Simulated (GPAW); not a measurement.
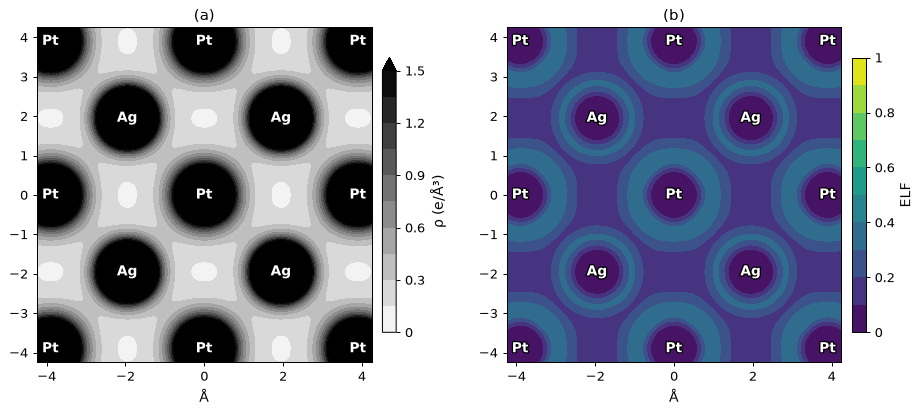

Figure. AgPt3. (a) valence electron density; (b) ELF on the (001) plane of the conventional cell.

Space group Pm-3m; computed pressure about 8 GPa in this cell.

Theory: Kohn-Sham DFT of a periodic cell, PBEsol, PAW data sets made by gpaw-setup for the functional in GPAW 26.7.0.

### Describe what can be read from this map.

- The plane passes through Pt and Ag nuclei.
- Ag–Pt (2.76 Å): ρ is about 0.33 e/Å³ halfway; the ELF is about 0.20 at the midpoint: no shared electron pair shows on this line.
- Between the atoms the lowest density in this plane is 0.14 e/Å³.

Timing: the PBEsol single point behind this (4 atoms in its input) took 50 s on one thread of Arm Neoverse V2. The host was shared with other jobs.
